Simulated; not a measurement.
## Geometry relaxation, with input and output: Al$_{8}$Ga$_{9}$CoN$_{18}$ (part 1 of 3)

- system: Al$_{8}$Ga$_{9}$CoN$_{18}$ (defect cell, 36 atoms in the cell)
- method: DFT PBE, scalar-relativistic, plane waves, PAW, spin-polarised

The structure derives from a Materials Project entry. It belongs to a series of runs on one base structure; here: Co on a Al site (a), charge +0, atoms relaxed at the host's cell, started again with a moment of 2 μB. Figures and captions count atoms from 1; the log counts them from 0 in places.

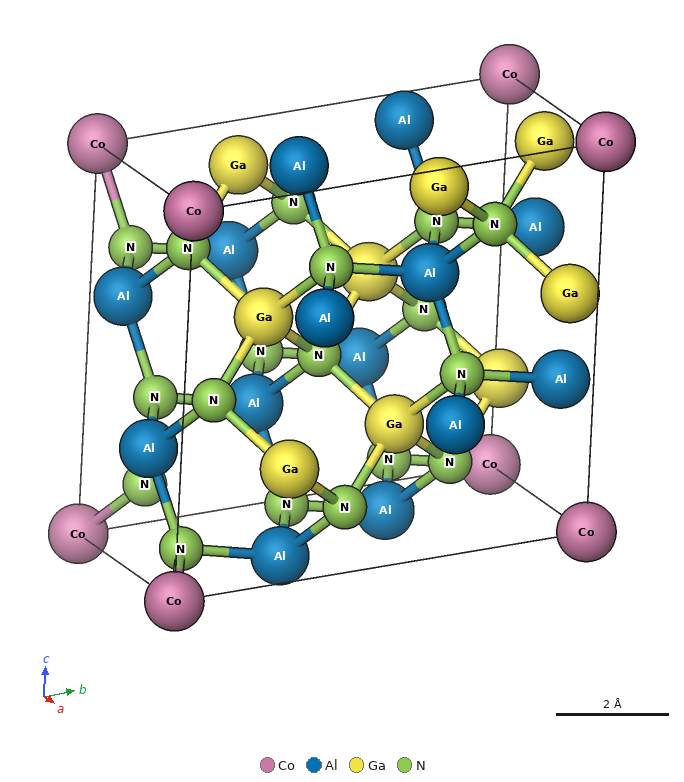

Figure 1. The starting structure (ball-and-stick view of the cell of the calculation, seen slightly off an axis). An atom can appear more than once, as a periodic image.

## Input
```yaml
crystal:
  lattice:
    - [1.0e-10, 5.4944476069, -5.1427755738]
    - [4.7583312073, -2.7472238035, -5.1427755738]
    - [-4.7583312073, -2.7472238034, -5.1427755738]
  atoms:
    - { symbol: Co, position: [0.0003942268, 0.0003942268, 0.0003942268], spin: 2.0 }
    - { symbol: Al, position: [0.3343719292, 0.6669835644, -0.0001415952] }
    - { symbol: Al, position: [-0.0001415952, 0.3343719292, 0.6669835644] }
    - { symbol: Al, position: [0.6669835644, 0.3343719292, -0.0001415952] }
    - { symbol: Al, position: [0.3343719292, -0.0001415952, 0.6669835644] }
    - { symbol: Al, position: [-0.0001415952, 0.6669835644, 0.3343719292] }
    - { symbol: Al, position: [0.6667400177, 0.6667400177, 0.6667400177] }
    - { symbol: Al, position: [0.3332337637, 0.3332337637, 0.3332337637] }
    - { symbol: Al, position: [0.6669835644, -0.0001415952, 0.3343719292] }
    - { symbol: Ga, position: [0.9444047323, 0.2797746953, 0.2797746953] }
    - { symbol: Ga, position: [0.2797746953, 0.9444047323, 0.2797746953] }
    - { symbol: Ga, position: [0.9451097952, 0.6118770093, 0.9451097952] }
    - { symbol: Ga, position: [0.611852052, 0.611852052, 0.2787668601] }
    - { symbol: Ga, position: [0.2797746953, 0.2797746953, 0.9444047323] }
    - { symbol: Ga, position: [0.9451097952, 0.9451097952, 0.6118770093] }
    - { symbol: Ga, position: [0.6118770093, 0.9451097952, 0.9451097952] }
    - { symbol: Ga, position: [0.2787668601, 0.611852052, 0.611852052] }
    - { symbol: Ga, position: [0.611852052, 0.2787668601, 0.611852052] }
    - { symbol: "N", position: [0.0736263664, 0.4077336433, 0.4077336433] }
    - { symbol: "N", position: [0.4077336433, 0.0736263664, 0.4077336433] }
    - { symbol: "N", position: [0.0757199698, 0.7336346425, 0.0757199698] }
    - { symbol: "N", position: [0.7403222269, 0.7403222269, 0.4073266123] }
    - { symbol: "N", position: [0.4077336433, 0.4077336433, 0.0736263664] }
    - { symbol: "N", position: [0.0757199698, 0.0757199698, 0.7336346425] }
    - { symbol: "N", position: [0.7336346425, 0.0757199698, 0.0757199698] }
    - { symbol: "N", position: [0.4073266123, 0.7403222269, 0.7403222269] }
    - { symbol: "N", position: [0.7403222269, 0.4073266123, 0.7403222269] }
    - { symbol: "N", position: [0.1265906627, 0.1265906627, 0.1265906627] }
    - { symbol: "N", position: [0.4572535801, 0.7903640097, 0.1240255115] }
    - { symbol: "N", position: [0.1240255115, 0.4572535801, 0.7903640097] }
    - { symbol: "N", position: [0.7903640097, 0.4572535801, 0.1240255115] }
    - { symbol: "N", position: [0.4572535801, 0.1240255115, 0.7903640097] }
    - { symbol: "N", position: [0.1240255115, 0.7903640097, 0.4572535801] }
    - { symbol: "N", position: [0.7903737976, 0.7903737976, 0.7903737976] }
    - { symbol: "N", position: [0.4570925144, 0.4570925144, 0.4570925144] }
    - { symbol: "N", position: [0.7903640097, 0.1240255115, 0.4572535801] }
  host:
    lattice:
      - [3.1722208049, 0.0, 0.0]
      - [-1.5861104024, 2.7472238034, 0.0]
      - [0.0, 0.0, 5.1427755738]
    atoms:
      - { symbol: Al, position: [0.0, 0.0, 0.9992953872] }
      - { symbol: Ga, position: [0.6666666667, 0.3333333333, 0.4972710445] }
      - { symbol: "N", position: [0.6666666667, 0.3333333333, 0.1116634303] }
      - { symbol: "N", position: [0.0, 0.0, 0.628170148] }
basis:
  ecutwfc: 420
  xc_grid: 2
kpoints:
  mp_grid: { grid: [2, 2, 2], shift: [0.5, 0.5, 0.5] }
hamiltonian:
  xc: pbe
scf:
  occupations: { method: gaussian, width: 0.01 }
output:
  forces: true
  stress: false
  eigenvalues: true
  populations: true
  charged_corrections:
    defect_position: [0.00023487, 0.00023487, 0.00023487]
    epsilon: [[9.3114, 0.0, 0.0], [0.0, 9.3114, 0.0], [0.0, 0.0, 10.5144]]
  write_density: true
  write_potential: true
  elf: true
  volumetric_format: npy
magnetization:
  spin_polarized: true
relax:
  adjacent_minimum: "off"
  f_tol: 0.025
  max_steps: 45
```

Hardware: 4 threads of Arm Neoverse V2, 24 GiB of memory available, shared host.

Command:
```bash
dft run input.yaml --threads 4 --pin off --max-ram 10240MiB --backend cpu --events-out ev --progress --plain --runs-dir out
```

## Output
```
Engine: dft, aarch64-unknown-linux-gnu
Pseudopotentials: kind: paw
Pseudopotential: Co, paw, valence charge 17, recommended cutoff 420 eV (normal), Co.paw
Pseudopotential: Al, paw, valence charge 3, recommended cutoff 420 eV (normal), Al.paw
Pseudopotential: Ga, paw, valence charge 13, recommended cutoff 420 eV (normal), Ga.paw
Pseudopotential: N, paw, valence charge 5, recommended cutoff 420 eV (normal), N.paw
Functional definition: PBE
  parameter kappa = 0.804
  parameter beta = 0.06672455060314922
  exchange = pbe_x(kappa = kappa, mu = beta*pi^2/3)
  correlation = pbe_c(beta = beta)
Crystal: 36 atoms, lattice volume = 403.364 Å³
Basis set: ecut = 420 eV, 7913 PW (Γ), exchange–correlation on 108×108×108 points (8 copies of the dense FFT grid, shifted against one another)
Bands: 161, of which v1, the nominal top of the filled ones, is band 124 counted from 1 (123 counted from 0)
Symmetry: 6 space group operations
Space group: R3m (ITA 160), of the structure as read, at distance tolerance 7.4e-5 Å
Magnetic group: BNS 160.65 (UNI 1295), of the structure as read, at distance tolerance 7.4e-5 Å
k-points: 2 of 8 (time reversal used)
Non-local potential: Co, projectors of the file, l = 0: 3, l = 1: 2, l = 2: 3, l = 3: 1
Non-local potential: Al, projectors of the file, l = 0: 2, l = 1: 2, l = 2: 1
Non-local potential: Ga, projectors of the file, l = 0: 2, l = 1: 2, l = 2: 3, l = 3: 1
Non-local potential: N, projectors of the file, l = 0: 2, l = 1: 2, l = 2: 1
PAW form: soft (Blöchl's): semilocal exchange-correlation on the pseudo side does not see the compensation charge
PAW one-centre angular grid: Co, 590 points (default); XC on 64 Gauss nodes
PAW one-centre angular grid: Al, 110 points (default); XC on 64 Gauss nodes
PAW one-centre angular grid: Ga, 590 points (default); XC on 64 Gauss nodes
PAW one-centre angular grid: N, 110 points (default); XC on 64 Gauss nodes
Initial density: superposition of atomic densities (chi_scale 0.1, normalization cell, long waves kept (reshape's long-wave potential 0.18 eV rms))
Starting moments: Σ|m| = 2 μB on 1 of 36 sites
Initial wavefunctions: pseudopotential atomic-orbital guess
Functional: x = pbe(κ = 0.804, μ = 0.2195149727645171), c = pbe(β = 0.06672455060314922)
SCF iter   1: F=—  HF=-50427.950006 eV  |F-HF|=—  |Δ(HF+E_count)|=         —  Δρ=6.41e-2 (↑6.41e-2 ↓5.71e-2)  dr2=5.60e1  dr2_m=1.28e0  M=3.316 μB ∫|m|=3.317 μB  β_m=0.30  ethr=3.10e-3  ⟨swp⟩=5.8  Hψ=2374  notcnv=0  defer=28
Mixer restart at iter 1: flushing history
preconditioner: auto → Kerker (q_TF=auto, 2.516 Å⁻¹)  [metal: Δε(μ)=0.004 eV  Ē_g=15.753 eV  σ=0.010 eV  W_gap=0.19  n_scr=94 (ndim 8)  ℏωp=28.6 eV  f_vac=0.000  D(μ)=107.32/eV (n_scr^D=2260)]
spin=Collinear: Kerker preconditioning applied to the charge; magnetization (m = ρ↑ − ρ↓) channel mixes plain (no charge-response kernel on spin).
SCF iter   2: F=—  HF=-50418.059160 eV  |F-HF|=—  |Δ(HF+E_count)|=    9.89e0  Δρ=4.02e-2 (↑4.02e-2 ↓3.55e-2)  dr2=2.08e1  dr2_m=8.21e-1  M=3.577 μB ∫|m|=3.578 μB  β_m=0.52  ethr=3.10e-3  ⟨swp⟩=2.0  Hψ=993  notcnv=0  defer=124
SCF iter   3: F=—  HF=-50413.148927 eV  |F-HF|=—  |Δ(HF+E_count)|=    4.91e0  Δρ=1.31e-2 (↑1.31e-2 ↓1.25e-2)  dr2=1.92e0  dr2_m=1.08e-1  M=4.000 μB ∫|m|=4.005 μB  β_m=0.75  ethr=3.10e-3  ⟨swp⟩=2.0  Hψ=936  notcnv=0  defer=124
SCF iter   4: F=—  HF=-50412.979870 eV  |F-HF|=—  |Δ(HF+E_count)|=   1.69e-1  Δρ=6.96e-3 (↑5.53e-3 ↓6.96e-3)  dr2=4.11e-1  dr2_m=4.15e-3  M=4.000 μB ∫|m|=4.027 μB  β_m=0.69  ethr=7.73e-4  ⟨swp⟩=3.0  Hψ=1173  notcnv=0  defer=125
SCF iter   5: F=—  HF=-50412.996231 eV  |F-HF|=—  |Δ(HF+E_count)|=   1.64e-2  Δρ=1.82e-3 (↑1.82e-3 ↓1.79e-3)  dr2=7.67e-2  dr2_m=4.44e-4  M=4.000 μB ∫|m|=4.025 μB  β_m=0.78  ethr=1.66e-4  ⟨swp⟩=2.5  Hψ=1194  notcnv=0  defer=125
preconditioner: auto → Resta (q_TF=auto, 2.516 Å⁻¹)  ε∞=4.6  [insulator: Δε(μ)=0.054 eV  Ē_g=15.092 eV  σ=0.010 eV  W_gap=0.67  n_scr=94 (ndim 8)  ℏωp=28.6 eV  f_vac=0.000  D(μ)=45.90/eV (n_scr^D=630)  ε∞_Penn≈4.6]
spin=Collinear: Resta preconditioning applied to the charge; magnetization (m = ρ↑ − ρ↓) channel mixes plain (no charge-response kernel on spin).
SCF iter   6: F=—  HF=-50413.004294 eV  |F-HF|=—  |Δ(HF+E_count)|=         —  Δρ=2.03e-3 (↑8.56e-4 ↓2.03e-3)  dr2=2.69e-2  dr2_m=2.02e-3  M=4.000 μB ∫|m|=4.023 μB  β_m=0.78  ethr=3.09e-5  ⟨swp⟩=2.8  Hψ=1217  notcnv=0  defer=125
Mixer restart at iter 6: flushing history
SCF iter   7: F=—  HF=-50413.010782 eV  |F-HF|=—  |Δ(HF+E_count)|=   6.49e-3  Δρ=2.55e-3 (↑1.75e-3 ↓2.55e-3)  dr2=4.53e-2  dr2_m=8.34e-4  M=4.000 μB ∫|m|=4.022 μB  β_m=0.53  ethr=1.09e-5  ⟨swp⟩=2.5  Hψ=1194  notcnv=0  defer=125
SCF iter   8: F=—  HF=-50413.005068 eV  |F-HF|=—  |Δ(HF+E_count)|=   5.71e-3  Δρ=3.91e-4 (↑3.91e-4 ↓3.66e-4)  dr2=1.99e-3  dr2_m=9.17e-6  M=4.000 μB ∫|m|=4.022 μB  β_m=0.79  ethr=1.09e-5  ⟨swp⟩=2.5  Hψ=1169  notcnv=0  defer=125
SCF iter   9: F=—  HF=-50413.004088 eV  |F-HF|=—  |Δ(HF+E_count)|=   9.80e-4  Δρ=2.79e-4 (↑1.76e-4 ↓2.79e-4)  dr2=6.31e-4  dr2_m=1.49e-5  M=4.000 μB ∫|m|=4.022 μB  β_m=0.70  ethr=8.03e-7  ⟨swp⟩=2.0  Hψ=1238  notcnv=0  defer=125
SCF iter  10: F=—  HF=-50413.004045 eV  |F-HF|=—  |Δ(HF+E_count)|=   4.23e-5  Δρ=7.58e-5 (↑4.08e-5 ↓7.58e-5)  dr2=4.72e-5  dr2_m=3.40e-6  M=4.000 μB ∫|m|=4.022 μB  β_m=0.68  ethr=2.54e-7  ⟨swp⟩=2.0  Hψ=1148  notcnv=0  defer=125
SCF iter  11: F=—  HF=-50413.004044 eV  |F-HF|=—  |Δ(HF+E_count)|=   1.58e-6  Δρ=3.78e-5 (↑2.22e-5 ↓3.78e-5)  dr2=9.21e-6  dr2_m=3.38e-7  M=4.000 μB ∫|m|=4.022 μB  β_m=0.72  ethr=1.90e-8  ⟨swp⟩=2.0  Hψ=1142  notcnv=0  defer=125
SCF iter  12: F=—  HF=-50413.004049 eV  |F-HF|=—  |Δ(HF+E_count)|=   4.78e-6  Δρ=7.02e-5 (↑1.70e-5 ↓7.02e-5)  dr2=2.59e-5  dr2_m=2.77e-6  M=4.000 μB ∫|m|=4.022 μB  β_m=0.86  ethr=3.71e-9  ⟨swp⟩=2.0  Hψ=1139  notcnv=0  defer=125
SCF iter  13: F=-50413.004046 eV  HF=-50413.004047 eV  |F-HF|=3.79e-7  |Δ(HF+E_count)|=   1.68e-6  Δρ=5.87e-6 (↑5.87e-6 ↓5.20e-6)  dr2=4.11e-7  dr2_m=3.84e-9  M=4.000 μB ∫|m|=4.022 μB  ethr=3.71e-9  ⟨swp⟩=16.0  Hψ=5629  notcnv=0
SCF 1 converged in 13 iterations: F = -50413.004046 eV  dr2 = 4.11e-7
  greatest PAW one-centre occupation: 1.002 electrons in one spin orbital (limit 2), on the Co atom at site 0 (counted from 0), in its partial waves of l = 1
relax step   1: F+E_penalty+E_count = -50413.00404650 eV  Δ(F+E_penalty+E_count) = +0.000e0 eV  max|allowed force component| = 2.391e-3 eV/Å  Δτ_max = 0.0000 Å  (13 SCF iters, dr2 threshold 1.56e-5 eV, accepted)
Initial density: handed on by an earlier stage of this run
Starting moments: Σ|m| = 2 μB on 1 of 36 sites; this step starts from the density that it was given
Initial wavefunctions: those handed on with the density
iter 1 solved again at ethr=1.55e-10 eV; its pass at ethr=3.10e-3 eV (dr2=3.85e-7 eV) is discarded
SCF iter   1: F=—  HF=-50413.004047 eV  |F-HF|=—  |Δ(HF+E_count)|=         —  Δρ=5.81e-6 (↑5.81e-6 ↓5.07e-6)  dr2=3.87e-7  dr2_m=3.00e-9  M=4.000 μB ∫|m|=4.022 μB  β_m=0.65  ethr=1.55e-10  ⟨swp⟩=1.0  Hψ=1520  notcnv=0
preconditioner: auto → Resta (q_TF=auto, 2.516 Å⁻¹)  ε∞=4.6  [insulator: Δε(μ)=0.051 eV  Ē_g=15.047 eV  σ=0.010 eV  W_gap=0.67  n_scr=94 (ndim 8)  ℏωp=28.6 eV  f_vac=0.000  D(μ)=45.81/eV (n_scr^D=630)  ε∞_Penn≈4.6]
spin=Collinear: Resta preconditioning applied to the charge; magnetization (m = ρ↑ − ρ↓) channel mixes plain (no charge-response kernel on spin).
SCF iter   2: F=—  HF=-50413.004047 eV  |F-HF|=—  |Δ(HF+E_count)|=   7.12e-8  Δρ=2.91e-6 (↑2.59e-6 ↓2.91e-6)  dr2=8.90e-8  dr2_m=3.52e-10  M=4.000 μB ∫|m|=4.022 μB  β_m=0.38  ethr=1.55e-10  ⟨swp⟩=2.0  Hψ=1142  notcnv=0
SCF iter   3: F=—  HF=-50413.004047 eV  |F-HF|=—  |Δ(HF+E_count)|=   1.60e-8  Δρ=1.08e-6 (↑7.24e-7 ↓1.08e-6)  dr2=9.11e-9  dr2_m=9.39e-10  M=4.000 μB ∫|m|=4.022 μB  β_m=0.69  ethr=3.59e-11  ⟨swp⟩=2.0  Hψ=1142  notcnv=0
SCF iter   4: F=-50413.004047 eV  HF=-50413.004047 eV  |F-HF|=7.82e-8  |Δ(HF+E_count)|=   2.22e-8  Δρ=4.27e-6 (↑4.25e-7 ↓4.27e-6)  dr2=8.78e-8  dr2_m=1.44e-8  M=4.000 μB ∫|m|=4.022 μB  ethr=3.67e-12  ⟨swp⟩=4.5  Hψ=3251  notcnv=0
SCF 2 converged in 4 iterations: F = -50413.004047 eV  dr2 = 8.78e-8
relax step   2: F+E_penalty+E_count = -50413.00404672 eV  Δ(F+E_penalty+E_count) = -2.170e-7 eV  max|allowed force component| = 2.315e-3 eV/Å  Δτ_max = 0.0000 Å  (4 SCF iters, accepted)
```

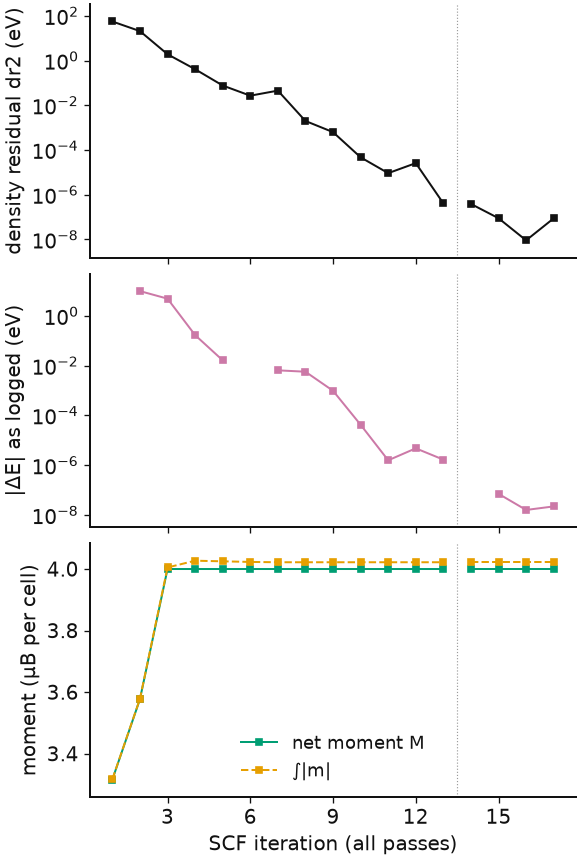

Figure 2. Convergence of the self-consistent field: density residual dr2, size of the energy change and magnetic moment against the SCF iteration. The dotted lines part the SCF passes of the relaxation: geometry steps, rejected trials and re-solves on a re-selected basis. The passes take 13 and 4 iterations. The net moment goes from 3.3 to 4.0 μB per cell.

```
SCF converged after 4 iterations
Magnetization: 4.0000 μB (126.0000 up, 122.0000 down)
Absolute magnetization: 4.0221 μB (∫|ρ↑−ρ↓|, with the PAW one-centre terms)
Spin contamination: 0.0091 ħ² per cell (⟨S²⟩ above its minimum at these occupations)
Per-site moments (μB) at R_I (Å): [(2.5151700017899215, 0.8031374357083325), (0.0032879863608692704, 0.7858307490630204), (0.0032879863608693692, 0.7858307490630204), (0.003287986360869332, 0.7858307490630205), (0.0032879863608691697, 0.7858307490630201), (0.003287986360869144, 0.7858307490630201), (-6.783130000859575e-5, 0.7868282194157786), (-0.00028378226335837504, 0.7882599751554125), (0.0032879863608692135, 0.7858307490630204), (0.004374618938281029, 0.8039113849919495), (0.004374618938280946, 0.8039113849919496), (0.0035512913227617165, 0.8047461352324843), (0.0001395749684128647, 0.8045299962447671), (0.00437461893828133, 0.8039113849919493), (0.003551291322761222, 0.8047461352324844), (0.003551291322761672, 0.8047461352324846), (0.00013957496841274472, 0.8045299962447675), (0.00013957496841282972, 0.8045299962447671), (0.02446719090761734, 0.7909230681084154), (0.024467190907617477, 0.7909230681084156), (0.1584002480275497, 0.7874766774286969), (0.0015999262489585688, 0.7913575865481626), (0.024467190907617474, 0.7909230681084152), (0.1584002480275498, 0.7874766774286969), (0.15840024802754982, 0.7874766774286971), (0.0015999262489585647, 0.7913575865481621), (0.0015999262489585604, 0.7913575865481632), (0.1769273326105588, 0.8031374357083325), (0.009909559687238775, 0.7858307490630204), (0.009909559687239085, 0.7858307490630204), (0.009909559687239127, 0.7858307490630205), (0.009909559687238901, 0.7858307490630201), (0.00990955968723891, 0.7858307490630201), (0.003706252800522395, 0.7868282194157786), (0.0014849441343182243, 0.7882599751554125), (0.009909559687238978, 0.7858307490630204)]
Free energy (F): -50413.004047 eV
Harris-Foulkes:  -50413.004047 eV  (|F-HF|=7.82e-8)
Internal energy: -50413.001756 eV  (E = F + TS)
E sigma→0 (E₀):  -50413.002901 eV
Entropy (-TS):   -0.002291 eV (-0.064 meV/atom)
Fermi energy:    9.149699 eV
```
